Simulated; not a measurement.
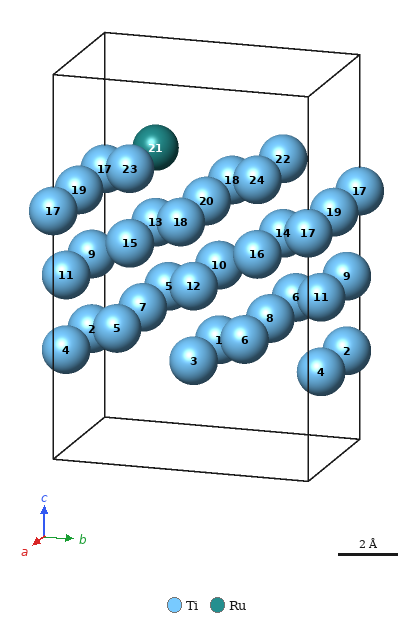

Fig. 1: The structure as given in the input (spheres-only view of the cell of the calculation, with the vacuum cut short, seen slightly off an axis; atoms are numbered from 1 in the order of the input). An atom can appear more than once, as a periodic image.

# Geometry relaxation, with input and output: Ti₂₃Ru (part 1 of 3)

The run: geometry relaxation of Ti₂₃Ru (slab, 24 atoms in the cell). Method and program: DFT PBEsol, scalar-relativistic, plane waves, PAW, no spin polarisation.

The structure derives from a Materials Project entry. The input holds or restrains some coordinates. Forces given for the steps count only the free coordinates. It belongs to a series of runs on one base structure; here: Ru in place of Ti, atoms relaxed. Figures and captions count atoms from 1; the log counts them from 0 in places.

Input file
```yaml
crystal:
  lattice:
    - [5.65248854, 0.0, 0.0]
    - [0.0, 9.13474966, 0.0]
    - [0.0, 0.0, 23.5924377171]
  atoms:
    - { symbol: Ti, position: [0.25, 0.499999995, 0.3602849397] }
    - { symbol: Ti, position: [0.25, 0.999999995, 0.3602849397] }
    - { symbol: Ti, position: [0.75, 0.499999995, 0.3602849397] }
    - { symbol: Ti, position: [0.75, 0.999999995, 0.3602849397] }
    - { symbol: Ti, position: [0.0, 0.25, 0.416170968] }
    - { symbol: Ti, position: [0.0, 0.75, 0.416170968] }
    - { symbol: Ti, position: [0.5, 0.25, 0.416170968] }
    - { symbol: Ti, position: [0.5, 0.75, 0.416170968] }
    - { symbol: Ti, position: [0.25, 0.0, 0.4720569859] }
    - { symbol: Ti, position: [0.25, 0.5, 0.4720569859] }
    - { symbol: Ti, position: [0.75, 0.0, 0.4720569859] }
    - { symbol: Ti, position: [0.75, 0.5, 0.4720569859] }
    - { symbol: Ti, position: [0.25, 0.249999995, 0.5279430141] }
    - { symbol: Ti, position: [0.25, 0.749999995, 0.5279430141] }
    - { symbol: Ti, position: [0.75, 0.249999995, 0.5279430141] }
    - { symbol: Ti, position: [0.75, 0.749999995, 0.5279430141] }
    - { symbol: Ti, position: [0.0, 0.0, 0.583829032] }
    - { symbol: Ti, position: [0.0, 0.5, 0.583829032] }
    - { symbol: Ti, position: [0.5, 0.0, 0.583829032] }
    - { symbol: Ti, position: [0.5, 0.5, 0.583829032] }
    - { symbol: Ru, position: [0.25, 0.25, 0.6397150603] }
    - { symbol: Ti, position: [0.25, 0.75, 0.6397150603] }
    - { symbol: Ti, position: [0.75, 0.25, 0.6397150603] }
    - { symbol: Ti, position: [0.75, 0.75, 0.6397150603] }
basis:
  ecutwfc: 420.0
  fft_grid_basis: typed
kpoints:
  mp_grid: { grid: [5, 3, 1] }
hamiltonian:
  xc: pbesol
  pseudopotentials: { kind: paw }
scf:
  occupations: { method: gaussian, width: 0.1 }
output:
  forces: true
  eigenvalues: true
efield:
  axis: 3
  dipole_correction: true
  ramp_width: 0.04
relax:
  adjacent_minimum: "off"
  f_tol: 0.04
  max_steps: 40
  constraints: [{ sites: [0, 1, 2, 3, 4, 5, 6, 7, 8, 9, 10, 11] }]
```

Hardware: 4 threads of Intel Xeon @ 2.90GHz (Ice Lake), 32 GiB of memory available, shared host.

Launch command:
```bash
dft run input.yaml --threads 4 --pin off --max-ram 8847MiB --backend cpu --events-out ev --progress --plain --runs-dir out
```

Log
```
Engine: dft, x86_64-unknown-linux-gnu
Pseudopotentials: kind: paw
Pseudopotential: Ti, paw, valence charge 12, recommended cutoff 420 eV (normal), Ti.paw
Pseudopotential: Ru, paw, valence charge 16, recommended cutoff 420 eV (normal), Ru.paw
Functional definition: PBEsol
  exchange = pbesol_x
  correlation = pbesol_c
Crystal: 24 atoms, lattice volume = 1218.174 Å³
Basis set: ecut = 420 eV, 23887 PW (Γ), exchange–correlation on 80×128×320 points (8 copies of the dense FFT grid, shifted against one another)
Bands: 176, of which v1, the nominal top of the filled ones, is band 146 counted from 1 (145 counted from 0)
Symmetry: 4 space group operations
Space group: Pmm2 (ITA 25), of the structure as read, at distance tolerance 1.1e-4 Å
k-points: 6 of 15
Non-local potential: Ti, projectors of the file, l = 0: 3, l = 1: 2, l = 2: 3, l = 3: 1
Non-local potential: Ru, projectors of the file, l = 0: 3, l = 1: 2, l = 2: 2, l = 3: 1
PAW form: soft (Blöchl's): semilocal exchange-correlation on the pseudo side does not see the compensation charge
PAW frozen core: Ti, regenerated for the run's functional, and the local potential with it (the file was generated under x = pbe(κ = 0.804, μ = 0.2195149727645171), c = pbe(β = 0.06672455060314922))
PAW frozen core: Ru, regenerated for the run's functional, and the local potential with it (the file was generated under x = pbe(κ = 0.804, μ = 0.2195149727645171), c = pbe(β = 0.06672455060314922))
PAW one-centre angular grid: Ti, 590 points (default); XC on 64 Gauss nodes
PAW one-centre angular grid: Ru, 590 points (default); XC on 64 Gauss nodes
Initial density: superposition of atomic densities (neutral atoms: chi_scale 0, normalization atom), corrected by the library's trained network
Initial wavefunctions: pseudopotential atomic-orbital guess
Functional: x = pbesol(κ = 0.804, μ = 0.12345679012345678), c = pbesol(β = 0.046)
SCF iter   1: F=—  HF=-62700.536135 eV  |F-HF|=—  |Δ(HF+E_count)|=         —  Δρ=7.61e-3  dr2=1.86e0  ethr=1.77e-3  p=-0.061 e·Å  D=-9.08e-3 V/Å  ΔV_dip=0.21 eV  dr2_dipole=2.10e-5  V_vac-E_F(+/−)=3.90/3.69 eV  ⟨swp⟩=9.8  Hψ=4636  notcnv=0
efield: sawtooth ramp at fractional position 0.9800 (placed from the atoms, in the widest stretch of the axis that holds none; the zero of the levels goes with the place), width 0.0400; the density the first Hamiltonian is built on has a dipole p = -0.061 e·Å; the dipole correction subtracts the counter field D = -9.08e-3 V/Å, which shifts the + side's vacuum level by +0.21 eV against the − side's; the planar-averaged density in the ramp window peaks in size at 3.1e-5 e/Å³
preconditioner: auto → LDOS  [metal: Δε(μ)=0.010 eV  Ē_g=2.140 eV  σ=0.100 eV  W_gap=0.05  n_scr=196 (ndim 8)  ℏωp=10.6 eV  f_vac=0.569  D(μ)=36.14/eV (n_scr^D=234)  β→1.0]
SCF iter   2: F=—  HF=-62700.420186 eV  |F-HF|=—  |Δ(HF+E_count)|=   1.16e-1  Δρ=5.10e-3  dr2=5.35e-1  ethr=6.36e-4  p=-0.113 e·Å  D=-1.67e-2 V/Å  ΔV_dip=0.39 eV  dr2_dipole=1.94e-2  V_vac-E_F(+/−)=3.83/3.43 eV  ⟨swp⟩=2.5  Hψ=1648  notcnv=0  defer=50
SCF iter   3: F=—  HF=-62700.383222 eV  |F-HF|=—  |Δ(HF+E_count)|=   3.70e-2  Δρ=1.69e-3  dr2=8.45e-2  ethr=1.83e-4  p=-0.097 e·Å  D=-1.43e-2 V/Å  ΔV_dip=0.34 eV  dr2_dipole=3.00e-3  V_vac-E_F(+/−)=3.82/3.48 eV  ⟨swp⟩=2.0  Hψ=1428  notcnv=0  defer=50
SCF iter   4: F=—  HF=-62700.380160 eV  |F-HF|=—  |Δ(HF+E_count)|=   3.06e-3  Δρ=7.38e-4  dr2=8.06e-3  ethr=2.89e-5  p=-0.098 e·Å  D=-1.45e-2 V/Å  ΔV_dip=0.34 eV  dr2_dipole=2.03e-4  V_vac-E_F(+/−)=3.81/3.47 eV  ⟨swp⟩=2.0  Hψ=1305  notcnv=0  defer=50
SCF iter   5: F=—  HF=-62700.379983 eV  |F-HF|=—  |Δ(HF+E_count)|=   1.78e-4  Δρ=2.66e-4  dr2=1.81e-3  ethr=2.76e-6  p=-0.099 e·Å  D=-1.47e-2 V/Å  ΔV_dip=0.35 eV  dr2_dipole=4.88e-5  V_vac-E_F(+/−)=3.80/3.46 eV  ⟨swp⟩=2.8  Hψ=1991  notcnv=0  defer=50
SCF iter   6: F=—  HF=-62700.380206 eV  |F-HF|=—  |Δ(HF+E_count)|=   2.23e-4  Δρ=1.10e-4  dr2=3.49e-4  ethr=6.21e-7  p=-0.099 e·Å  D=-1.47e-2 V/Å  ΔV_dip=0.35 eV  dr2_dipole=2.46e-5  V_vac-E_F(+/−)=3.80/3.46 eV  ⟨swp⟩=2.0  Hψ=1273  notcnv=0  defer=50
SCF iter   7: F=—  HF=-62700.380273 eV  |F-HF|=—  |Δ(HF+E_count)|=   6.75e-5  Δρ=5.02e-5  dr2=6.65e-5  ethr=1.20e-7  p=-0.099 e·Å  D=-1.47e-2 V/Å  ΔV_dip=0.35 eV  dr2_dipole=2.30e-6  V_vac-E_F(+/−)=3.80/3.45 eV  ⟨swp⟩=2.0  Hψ=1250  notcnv=0  defer=50
SCF iter   8: F=-62700.380277 eV  HF=-62700.380280 eV  |F-HF|=2.54e-6  |Δ(HF+E_count)|=   6.35e-6  Δρ=1.55e-5  dr2=5.71e-6  ethr=1.37e-8  p=-0.099 e·Å  D=-1.46e-2 V/Å  ΔV_dip=0.35 eV  dr2_dipole=1.61e-7  V_vac-E_F(+/−)=3.80/3.45 eV  ⟨swp⟩=16.8  Hψ=4480  notcnv=0
SCF 1 converged in 8 iterations: F = -62700.380277 eV  dr2 = 5.71e-6
  greatest PAW one-centre occupation: 1.000 electrons in one spin orbital (limit 2), on the Ru atom at site 20 (counted from 0), in its partial waves of l = 0
relax step   1: F+E_penalty+E_count = -62700.38027720 eV  Δ(F+E_penalty+E_count) = +0.000e0 eV  max|allowed force component| = 2.703e0 eV/Å  Δτ_max = 0.0000 Å  (8 SCF iters, dr2 threshold 4.00e-5 eV, accepted)
Initial density: handed on by an earlier stage of this run
Initial wavefunctions: those handed on with the density
iter 1 solved again at ethr=4.83e-4 eV; its pass at ethr=3.10e-3 eV (dr2=1.41e0 eV) is discarded
SCF iter   1: F=—  HF=-62701.049130 eV  |F-HF|=—  |Δ(HF+E_count)|=         —  Δρ=8.00e-3  dr2=1.50e0  ethr=4.83e-4  p=-0.099 e·Å  D=-1.46e-2 V/Å  ΔV_dip=0.35 eV  dr2_dipole=5.70e-2  V_vac-E_F(+/−)=3.81/3.46 eV  ⟨swp⟩=1.0  Hψ=3068  notcnv=0  defer=45
efield: sawtooth ramp at fractional position 0.9800 (handed on by an earlier solve), width 0.0400; the density the first Hamiltonian is built on has a dipole p = -0.099 e·Å; the dipole correction subtracts the counter field D = -1.46e-2 V/Å, which shifts the + side's vacuum level by +0.35 eV against the − side's; the planar-averaged density in the ramp window peaks in size at 6.5e-7 e/Å³
preconditioner: auto → LDOS  [metal: Δε(μ)=0.012 eV  Ē_g=2.139 eV  σ=0.100 eV  W_gap=0.07  n_scr=196 (ndim 8)  ℏωp=10.6 eV  f_vac=0.573  D(μ)=38.26/eV (n_scr^D=278)  β→1.0]
SCF iter   2: F=—  HF=-62700.986117 eV  |F-HF|=—  |Δ(HF+E_count)|=   6.30e-2  Δρ=5.52e-3  dr2=5.58e-1  ethr=4.83e-4  p=-0.080 e·Å  D=-1.19e-2 V/Å  ΔV_dip=0.28 eV  dr2_dipole=7.49e-3  V_vac-E_F(+/−)=3.74/3.46 eV  ⟨swp⟩=2.7  Hψ=2018  notcnv=0  defer=45
SCF iter   3: F=—  HF=-62700.950722 eV  |F-HF|=—  |Δ(HF+E_count)|=   3.54e-2  Δρ=2.21e-3  dr2=1.17e-1  ethr=1.91e-4  p=-0.087 e·Å  D=-1.29e-2 V/Å  ΔV_dip=0.31 eV  dr2_dipole=2.73e-3  V_vac-E_F(+/−)=3.77/3.46 eV  ⟨swp⟩=2.0  Hψ=2008  notcnv=0  defer=45
SCF iter   4: F=—  HF=-62700.942706 eV  |F-HF|=—  |Δ(HF+E_count)|=   8.02e-3  Δρ=3.91e-4  dr2=3.90e-3  ethr=3.99e-5  p=-0.088 e·Å  D=-1.30e-2 V/Å  ΔV_dip=0.31 eV  dr2_dipole=1.32e-5  V_vac-E_F(+/−)=3.77/3.46 eV  ⟨swp⟩=2.0  Hψ=1325  notcnv=0  defer=44
SCF iter   5: F=—  HF=-62700.942007 eV  |F-HF|=—  |Δ(HF+E_count)|=   6.99e-4  Δρ=2.50e-4  dr2=1.75e-3  ethr=1.34e-6  p=-0.087 e·Å  D=-1.30e-2 V/Å  ΔV_dip=0.31 eV  dr2_dipole=3.98e-5  V_vac-E_F(+/−)=3.77/3.46 eV  ⟨swp⟩=2.0  Hψ=1376  notcnv=0  defer=49
SCF iter   6: F=—  HF=-62700.942046 eV  |F-HF|=—  |Δ(HF+E_count)|=   3.91e-5  Δρ=6.92e-5  dr2=1.34e-4  ethr=5.99e-7  p=-0.088 e·Å  D=-1.30e-2 V/Å  ΔV_dip=0.31 eV  dr2_dipole=1.13e-5  V_vac-E_F(+/−)=3.77/3.46 eV  ⟨swp⟩=2.0  Hψ=1267  notcnv=0  defer=49
SCF iter   7: F=-62700.942067 eV  HF=-62700.942070 eV  |F-HF|=2.66e-6  |Δ(HF+E_count)|=   2.38e-5  Δρ=2.15e-5  dr2=1.00e-5  ethr=3.42e-8  p=-0.088 e·Å  D=-1.31e-2 V/Å  ΔV_dip=0.31 eV  dr2_dipole=7.21e-7  V_vac-E_F(+/−)=3.77/3.46 eV  ⟨swp⟩=15.3  Hψ=4931  notcnv=0
SCF 2 converged in 7 iterations: F = -62700.942067 eV  dr2 = 1.00e-5
[... from here on the iterations of each SCF are left out, up to the last one ...]
relax step   2: F+E_penalty+E_count = -62700.94206719 eV  Δ(F+E_penalty+E_count) = -5.618e-1 eV  max|allowed force component| = 1.519e0 eV/Å  Δτ_max = 0.1949 Å  (7 SCF iters, dr2 threshold 1.00e-4 eV, accepted)
efield: sawtooth ramp at fractional position 0.9800 (handed on by an earlier solve), width 0.0400; the density the first Hamiltonian is built on has a dipole p = -0.088 e·Å; the dipole correction subtracts the counter field D = -1.31e-2 V/Å, which shifts the + side's vacuum level by +0.31 eV against the − side's; the planar-averaged density in the ramp window peaks in size at 1.2e-6 e/Å³
preconditioner: auto → LDOS  [metal: Δε(μ)=0.011 eV  Ē_g=2.177 eV  σ=0.100 eV  W_gap=0.06  n_scr=196 (ndim 8)  ℏωp=10.6 eV  f_vac=0.576  D(μ)=36.07/eV (n_scr^D=234)  β→1.0]
SCF 3 converged in 6 iterations: F = -62701.149004 eV  dr2 = 6.31e-5
relax step   3: F+E_penalty+E_count = -62701.14900414 eV  Δ(F+E_penalty+E_count) = -2.069e-1 eV  max|allowed force component| = 6.403e-1 eV/Å  Δτ_max = 0.1947 Å  (6 SCF iters, dr2 threshold 1.00e-4 eV, accepted)
efield: sawtooth ramp at fractional position 0.9800 (handed on by an earlier solve), width 0.0400; the density the first Hamiltonian is built on has a dipole p = -0.064 e·Å; the dipole correction subtracts the counter field D = -9.55e-3 V/Å, which shifts the + side's vacuum level by +0.23 eV against the − side's; the planar-averaged density in the ramp window peaks in size at 1.7e-6 e/Å³
preconditioner: auto → LDOS  [metal: Δε(μ)=0.031 eV  Ē_g=2.181 eV  σ=0.100 eV  W_gap=0.17  n_scr=196 (ndim 8)  ℏωp=10.6 eV  f_vac=0.577  D(μ)=35.57/eV (n_scr^D=234)  β→1.0]
SCF 4 converged in 7 iterations: F = -62701.307549 eV  dr2 = 1.42e-5
relax step   4: F+E_penalty+E_count = -62701.30754863 eV  Δ(F+E_penalty+E_count) = -1.585e-1 eV  max|allowed force component| = 4.116e-1 eV/Å  Δτ_max = 0.1950 Å  (7 SCF iters, dr2 threshold 7.29e-5 eV, accepted)
efield: sawtooth ramp at fractional position 0.9800 (handed on by an earlier solve), width 0.0400; the density the first Hamiltonian is built on has a dipole p = -0.029 e·Å; the dipole correction subtracts the counter field D = -4.36e-3 V/Å, which shifts the + side's vacuum level by +0.10 eV against the − side's; the planar-averaged density in the ramp window peaks in size at 1.6e-6 e/Å³
preconditioner: auto → LDOS  [metal: Δε(μ)=0.020 eV  Ē_g=2.201 eV  σ=0.100 eV  W_gap=0.11  n_scr=196 (ndim 8)  ℏωp=10.6 eV  f_vac=0.576  D(μ)=37.60/eV (n_scr^D=270)  β→1.0]
SCF 5 converged in 7 iterations: F = -62701.162966 eV  dr2 = 2.77e-5
relax step   5: F+E_penalty+E_count = -62701.16296596 eV  Δ(F+E_penalty+E_count) = +1.446e-1 eV  max|allowed force component| = 1.277e0 eV/Å  Δτ_max = 0.1960 Å  (7 SCF iters, dr2 threshold 3.01e-5 eV, rejected (line search))
efield: sawtooth ramp at fractional position 0.9800 (handed on by an earlier solve), width 0.0400; the density the first Hamiltonian is built on has a dipole p = 0.005 e·Å; the dipole correction subtracts the counter field D = 6.88e-4 V/Å, which shifts the + side's vacuum level by -0.02 eV against the − side's; the planar-averaged density in the ramp window peaks in size at 1.8e-6 e/Å³
preconditioner: auto → LDOS  [metal: Δε(μ)=0.016 eV  Ē_g=2.214 eV  σ=0.100 eV  W_gap=0.09  n_scr=196 (ndim 8)  ℏωp=10.6 eV  f_vac=0.578  D(μ)=38.97/eV (n_scr^D=300)  β→1.0]
SCF 6 converged in 10 iterations: F = -62701.340627 eV  dr2 = 1.61e-8
relax step   6: F+E_penalty+E_count = -62701.34062743 eV  Δ(F+E_penalty+E_count) = -3.308e-2 eV  max|allowed force component| = 2.375e-1 eV/Å  Δτ_max = 0.0980 Å  (10 SCF iters, accepted)
efield: sawtooth ramp at fractional position 0.9800 (handed on by an earlier solve), width 0.0400; the density the first Hamiltonian is built on has a dipole p = -0.023 e·Å; the dipole correction subtracts the counter field D = -3.48e-3 V/Å, which shifts the + side's vacuum level by +0.08 eV against the − side's; the planar-averaged density in the ramp window peaks in size at 1.6e-6 e/Å³
preconditioner: auto → LDOS  [metal: Δε(μ)=0.021 eV  Ē_g=2.197 eV  σ=0.100 eV  W_gap=0.12  n_scr=196 (ndim 8)  ℏωp=10.6 eV  f_vac=0.576  D(μ)=38.04/eV (n_scr^D=270)  β→1.0]
SCF 7 converged in 6 iterations: F = -62701.333663 eV  dr2 = 1.09e-5
relax step   7: F+E_penalty+E_count = -62701.33366302 eV  Δ(F+E_penalty+E_count) = +6.964e-3 eV  max|allowed force component| = 1.615e-1 eV/Å  Δτ_max = 0.0589 Å  (6 SCF iters, dr2 threshold 1.88e-5 eV, rejected (line search))
SCF iter   1: F=—  HF=-62701.356932 eV  |F-HF|=—  |Δ(HF+E_count)|=         —  Δρ=2.40e-3  dr2=1.74e-1  ethr=6.20e-4  p=-0.023 e·Å  D=-3.38e-3 V/Å  ΔV_dip=0.08 eV  dr2_dipole=9.91e-3  V_vac-E_F(+/−)=3.55/3.47 eV  ⟨swp⟩=4.0  Hψ=1822  notcnv=0  defer=41
efield: sawtooth ramp at fractional position 0.9800 (handed on by an earlier solve), width 0.0400; the density the first Hamiltonian is built on has a dipole p = -0.023 e·Å; the dipole correction subtracts the counter field D = -3.38e-3 V/Å, which shifts the + side's vacuum level by +0.08 eV against the − side's; the planar-averaged density in the ramp window peaks in size at 1.8e-6 e/Å³
preconditioner: auto → LDOS  [metal: Δε(μ)=0.022 eV  Ē_g=2.196 eV  σ=0.100 eV  W_gap=0.13  n_scr=196 (ndim 8)  ℏωp=10.6 eV  f_vac=0.577  D(μ)=37.02/eV (n_scr^D=258)  β→1.0]
SCF iter   2: F=—  HF=-62701.346464 eV  |F-HF|=—  |Δ(HF+E_count)|=   1.05e-2  Δρ=1.17e-3  dr2=2.34e-2  ethr=5.95e-5  p=-0.018 e·Å  D=-2.73e-3 V/Å  ΔV_dip=0.06 eV  dr2_dipole=9.81e-4  V_vac-E_F(+/−)=3.53/3.47 eV  ⟨swp⟩=2.0  Hψ=1507  notcnv=0  defer=41
SCF iter   3: F=—  HF=-62701.346379 eV  |F-HF|=—  |Δ(HF+E_count)|=   8.54e-5  Δρ=6.15e-4  dr2=8.09e-3  ethr=8.02e-6  p=-0.021 e·Å  D=-3.07e-3 V/Å  ΔV_dip=0.07 eV  dr2_dipole=2.31e-5  V_vac-E_F(+/−)=3.54/3.47 eV  ⟨swp⟩=2.7  Hψ=1765  notcnv=0  defer=41
SCF iter   4: F=—  HF=-62701.345975 eV  |F-HF|=—  |Δ(HF+E_count)|=   4.03e-4  Δρ=2.35e-4  dr2=1.15e-3  ethr=2.77e-6  p=-0.022 e·Å  D=-3.20e-3 V/Å  ΔV_dip=0.08 eV  dr2_dipole=1.74e-5  V_vac-E_F(+/−)=3.54/3.47 eV  ⟨swp⟩=2.3  Hψ=1894  notcnv=0  defer=41
SCF iter   5: F=—  HF=-62701.345929 eV  |F-HF|=—  |Δ(HF+E_count)|=   4.59e-5  Δρ=5.95e-5  dr2=8.03e-5  ethr=3.93e-7  p=-0.022 e·Å  D=-3.22e-3 V/Å  ΔV_dip=0.08 eV  dr2_dipole=6.56e-7  V_vac-E_F(+/−)=3.54/3.47 eV  ⟨swp⟩=2.0  Hψ=1328  notcnv=0  defer=41
SCF iter   6: F=—  HF=-62701.345245 eV  |F-HF|=—  |Δ(HF+E_count)|=   6.85e-4  Δρ=2.63e-5  dr2=1.45e-5  ethr=2.75e-8  p=-0.022 e·Å  D=-3.23e-3 V/Å  ΔV_dip=0.08 eV  dr2_dipole=6.71e-8  V_vac-E_F(+/−)=3.54/3.47 eV  ⟨swp⟩=2.2  Hψ=1338  notcnv=0  defer=41
SCF iter   7: F=—  HF=-62701.345249 eV  |F-HF|=—  |Δ(HF+E_count)|=   4.25e-6  Δρ=6.79e-6  dr2=1.04e-6  ethr=4.98e-9  p=-0.022 e·Å  D=-3.24e-3 V/Å  ΔV_dip=0.08 eV  dr2_dipole=2.53e-8  V_vac-E_F(+/−)=3.54/3.47 eV  ⟨swp⟩=2.2  Hψ=1353  notcnv=0  defer=41
SCF iter   8: F=—  HF=-62701.345250 eV  |F-HF|=—  |Δ(HF+E_count)|=   6.32e-7  Δρ=2.22e-6  dr2=1.19e-7  ethr=3.57e-10  p=-0.022 e·Å  D=-3.24e-3 V/Å  ΔV_dip=0.08 eV  dr2_dipole=5.55e-10  V_vac-E_F(+/−)=3.54/3.47 eV  ⟨swp⟩=3.5  Hψ=2253  notcnv=0  defer=41
SCF iter   9: F=-62701.345250 eV  HF=-62701.345250 eV  |F-HF|=2.48e-8  |Δ(HF+E_count)|=   8.42e-8  Δρ=1.01e-6  dr2=2.28e-8  ethr=3.42e-11  p=-0.022 e·Å  D=-3.24e-3 V/Å  ΔV_dip=0.08 eV  dr2_dipole=1.29e-11  V_vac-E_F(+/−)=3.54/3.47 eV  ⟨swp⟩=15.3  Hψ=4295  notcnv=0
SCF 8 converged in 9 iterations: F = -62701.345250 eV  dr2 = 2.28e-8
relax step   8: F+E_penalty+E_count = -62701.34524979 eV  Δ(F+E_penalty+E_count) = -4.622e-3 eV  max|allowed force component| = 2.103e-2 eV/Å  Δτ_max = 0.0234 Å  (9 SCF iters, accepted)
```

Cost: the PBEsol relaxation behind this (24 atoms in its input) took 4.9 min of wall time on 4 threads of Intel Xeon Platinum 8375C (Ice Lake). The machine was shared, so the time is rough. The program was a development build.
